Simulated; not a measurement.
## Single-point calculation, with input and output: AgI

- system: AgI (2 atoms in the cell)
- method: DFT PBE, scalar-relativistic, plane waves, PAW, no spin polarisation

The structure derives from an entry of the Crystallography Open Database. It belongs to a series of runs on one base structure; here: a random strain and shift of atoms, as far as a chosen symmetry allows. Figures and captions count atoms from 1; the log counts them from 0 in places.

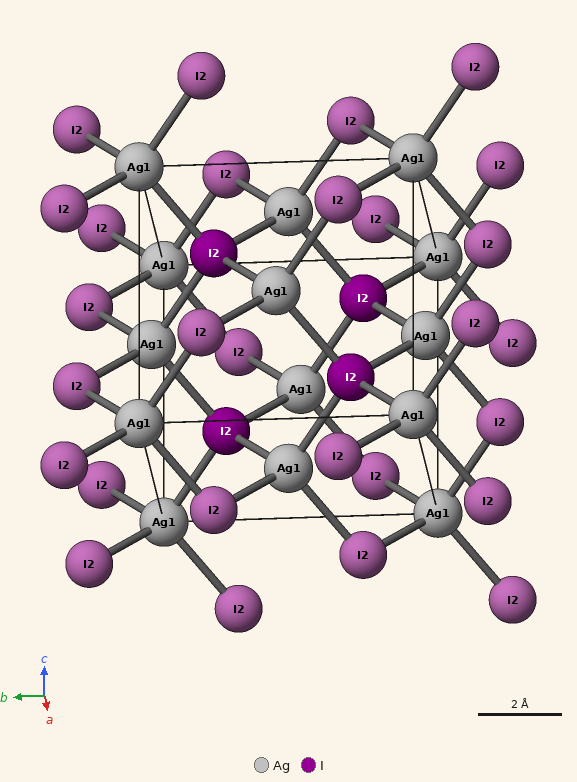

The structure as given in the input (ball-and-stick view of the cell 4 times as large as that of the calculation, set on its symmetry axes, seen at an oblique angle; neighbours outside the cell are drawn fainter; atoms are numbered from 1 in the order of the input). Near neighbours in the crystal (not all of them lie inside the picture): Ag has 4 I at 2.89 Å; I has 4 Ag at 2.89 Å.

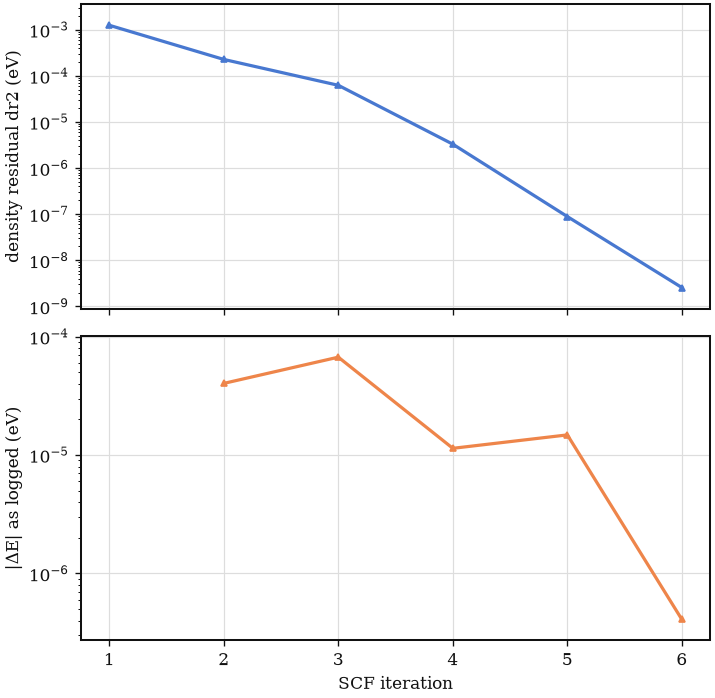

Convergence of the self-consistent field: density residual dr2 and size of the energy change against the SCF iteration. The residual falls at every step.

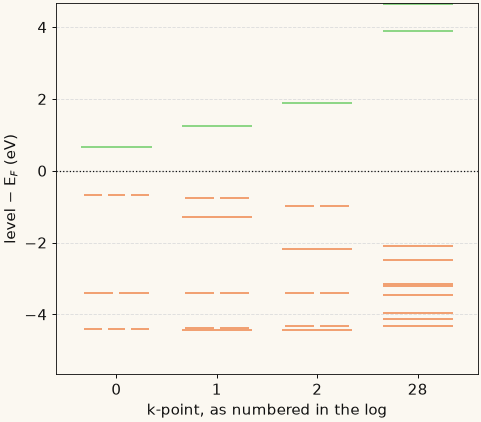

Kohn–Sham levels near the Fermi level (dotted) at the few k-points that the log prints; levels within 0.02 eV of each other stand side by side. Among these points the highest filled and lowest empty levels are 1.35 eV apart, which is the gap on the mesh.

These pictures come from the run below.

### Input file
```yaml
crystal:
  lattice:
    - [0.0, 3.340068, 3.340068]
    - [3.340068, 0.0, 3.340068]
    - [3.340068, 3.340068, 0.0]
  atoms:
    - { symbol: Ag, position: [0.0, 0.0, 0.0] }
    - { symbol: I, position: [0.75, 0.75, 0.75] }
basis:
  ecutwfc: 420
kpoints:
  mp_grid: { grid: [8, 8, 8] }
hamiltonian:
  xc: pbe
scf:
  occupations: { method: gaussian, width: 0.02 }
output:
  forces: true
  stress: true
  eigenvalues: true
  populations: true
```

Run as:
```bash
dft run input.yaml --threads 1 --pin off --max-ram 1331MiB --backend cpu --events-out ev --progress --plain --runs-dir out
```

### Output
```
Engine: dft, aarch64-unknown-linux-gnu
Pseudopotentials: kind: paw
Pseudopotential: Ag, paw, valence charge 19, recommended cutoff 420 eV (normal), Ag.paw
Pseudopotential: I, paw, valence charge 17, recommended cutoff 420 eV (normal), I.paw
Functional definition: PBE
  parameter kappa = 0.804
  parameter beta = 0.06672455060314922
  exchange = pbe_x(kappa = kappa, mu = beta*pi^2/3)
  correlation = pbe_c(beta = beta)
Crystal: 2 atoms, lattice volume = 74.524 Å³
Basis set: ecut = 420 eV, 1459 PW (Γ), exchange–correlation on 64×64×64 points (8 copies of the dense FFT grid, shifted against one another)
Bands: 22, of which v1, the nominal top of the filled ones, is band 18 counted from 1 (17 counted from 0)
Symmetry: 24 space group operations
Space group: F-43m (ITA 216), of the structure as read, at distance tolerance 4.2e-5 Å
k-points: 29 of 512 (time reversal used)
Non-local potential: Ag, projectors of the file, l = 0: 3, l = 1: 2, l = 2: 2, l = 3: 1
Non-local potential: I, projectors of the file, l = 0: 2, l = 1: 2, l = 2: 2, l = 3: 2
PAW form: soft (Blöchl's): semilocal exchange-correlation on the pseudo side does not see the compensation charge
PAW one-centre angular grid: Ag, 590 points (default); XC on 64 Gauss nodes
PAW one-centre angular grid: I, 590 points (default); XC on 64 Gauss nodes
Initial density: superposition of atomic densities (neutral atoms: chi_scale 0, normalization atom), corrected by the library's trained network
Initial wavefunctions: pseudopotential atomic-orbital guess
Functional: x = pbe(κ = 0.804, μ = 0.2195149727645171), c = pbe(β = 0.06672455060314922)
SCF iter   1: F=—  HF=-15104.003887 eV  |F-HF|=—  |Δ(HF+E_count)|=         —  Δρ=9.55e-4  dr2=1.25e-3  ethr=1.77e-3  ⟨swp⟩=6.3  Hψ=3099  notcnv=0
preconditioner: auto → none  [insulator: Δε(μ)=1.338 eV  Ē_g=9.304 eV  σ=0.020 eV  W_gap=1.00  n_scr=14 (ndim 8)  ℏωp=18.2 eV  f_vac=0.250  D(μ)=0.00/eV (n_scr^D=0)  ε∞_Penn≈4.8]
SCF iter   2: F=—  HF=-15104.003928 eV  |F-HF|=—  |Δ(HF+E_count)|=   4.03e-5  Δρ=5.83e-4  dr2=2.27e-4  ethr=3.48e-6  ⟨swp⟩=3.3  Hψ=1496  notcnv=0
SCF iter   3: F=—  HF=-15104.003995 eV  |F-HF|=—  |Δ(HF+E_count)|=   6.71e-5  Δρ=3.08e-4  dr2=6.24e-5  ethr=6.29e-7  ⟨swp⟩=2.0  Hψ=1196  notcnv=0
SCF iter   4: F=—  HF=-15104.004006 eV  |F-HF|=—  |Δ(HF+E_count)|=   1.14e-5  Δρ=9.57e-5  dr2=3.30e-6  ethr=1.73e-7  ⟨swp⟩=2.0  Hψ=870  notcnv=0
iter 5 did not close the SCF: its close was put off for the readings that it lacked (scf_convergence_deferred on its scf_iter line)
SCF iter   5: F=-15104.004021 eV  HF=-15104.004021 eV  |F-HF|=3.38e-7  |Δ(HF+E_count)|=   1.48e-5  Δρ=1.28e-5  dr2=8.90e-8  ethr=9.17e-9  ⟨swp⟩=2.0  Hψ=899  notcnv=0
SCF iter   6: F=-15104.004021 eV  HF=-15104.004021 eV  |F-HF|=9.97e-9  |Δ(HF+E_count)|=   4.09e-7  Δρ=2.38e-6  dr2=2.57e-9  ethr=2.47e-10  ⟨swp⟩=4.0  Hψ=2795  notcnv=0
SCF 1 converged in 6 iterations: F = -15104.004021 eV  dr2 = 2.57e-9
  greatest PAW one-centre occupation: 1.000 electrons in one spin orbital (limit 2), on the Ag atom at site 0 (counted from 0), in its partial waves of l = 0
SCF converged after 6 iterations
Free energy (F): -15104.004021 eV
Harris-Foulkes:  -15104.004021 eV  (|F-HF|=9.97e-9)
Internal energy: -15104.004021 eV  (E = F + TS)
E sigma→0 (E₀):  -15104.004021 eV
Fermi energy:    6.280043 eV
--- Per-component energies (eV) ---
  E_band       = -811.350307
  E_kinetic    = 715.928119
  E_local      = -5693.111852  (includes V_loc(G=0)·N_el)
  E_nonlocal   = -7.894965
  E_hartree    = 2683.501825
  E_xc         = -310.878965
  E_vxc        = -360.654623  (∫ρ·V_xc dr)
  E_paw        = -8721.191249  (= ΣΔE_a)
  E_vpaw       = -832.623145  (= ΣTr[D̂ρ^β])
  E_aug_tail   = 0.000285  (compensation charges beyond the density's cutoff)
  E_ewald      = -3770.357220
  E_smearing   = -0.000000  (= −TS)
  E_closure    = -0.000000  (closes the sum)
  Σ components = -15104.004021   (vs F -15104.004021, Δ=0.00e0)
--- Forces (eV/Å), atoms counted from 1 ---
  atom   1  Ag    -0.00000000     0.00000000    -0.00000000
  atom   2  I      0.00000000    -0.00000000    -0.00000000
  max |Σ_I F_I| component: 2.78e-17 eV/Å
--- Stress (GPa, compression-positive) ---
       -0.575728       0.000000       0.000000
       -0.000000      -0.575728       0.000000
       -0.000000       0.000000      -0.575728
  P = ⅓ Tr σ = -0.5757 GPa (-5.757 kbar)
--- Band table (eV; the first three rows and the last of 29) ---
  k-point 0: bands = ["-84.6287", "-48.1466", "-48.1466", "-48.1466", "-38.9279", "-38.9279", "-38.9279", "-38.9259", "-38.9259", "-6.7572", "1.8679", "1.8679", "1.8679", "2.8778", "2.8778", "5.6073", "5.6073", "5.6073", "6.9525", "11.5123", "11.5123", "11.5123"]
  k-point 1: bands = ["-84.6287", "-48.1466", "-48.1466", "-48.1466", "-38.9279", "-38.9279", "-38.9279", "-38.9258", "-38.9258", "-6.7251", "1.8531", "1.8917", "1.8917", "2.8751", "2.8751", "5.0044", "5.5150", "5.5150", "7.5217", "11.2757", "11.6661", "11.6661"]
  k-point 2: bands = ["-84.6287", "-48.1466", "-48.1466", "-48.1466", "-38.9279", "-38.9279", "-38.9279", "-38.9258", "-38.9258", "-6.6458", "1.8468", "1.9479", "1.9479", "2.8760", "2.8760", "4.0917", "5.2987", "5.2987", "8.1793", "11.3412", "11.9241", "11.9241"]
  k-point 28: bands = ["-84.6287", "-48.1466", "-48.1466", "-48.1466", "-38.9280", "-38.9279", "-38.9278", "-38.9258", "-38.9258", "-6.4536", "1.9495", "2.1409", "2.3071", "2.8257", "3.0793", "3.1238", "3.8061", "4.1998", "10.1646", "10.9396", "12.0110", "12.7960"]
--- Löwdin populations: 2 sites ---
  site symbol       q [e]
     0     Ag     18.5336
     1      I     17.3495
  spilling = 0.003247 (of n_electrons = 36.000000)
```

### File populations.tsv
```
# site	symbol	l	j	q
# orbitals = lowdin
# n_electrons = 36.000000
# spilling = 0.003247
0	Ag	0_4S	-	1.997817
0	Ag	0_5S	-	0.576735
0	Ag	1_4P	-	5.999489
0	Ag	2_4D	-	9.959515
1	I	0_5S	-	1.928150
1	I	1_5P	-	5.421790
1	I	2_4D	-	9.999596
```

### Results in brief

| quantity | value |
| --- | --- |
| outcome | converged |
| space group (tolerance 0.01 Å) | F-43m (216) |
| electrons treated | 36 |
| free energy | −15104.0040 eV |
| Fermi energy | 6.280 eV |
| gap on the k-point mesh | 1.35 eV |
| pressure | −0.58 GPa |
| largest force (length of the vector) | under 0.001 eV/Å |
| hardware | 1 thread of an Arm (aarch64) CPU, shared host |
| wall time | 7.1 s |
| peak memory | 0.34 GiB |
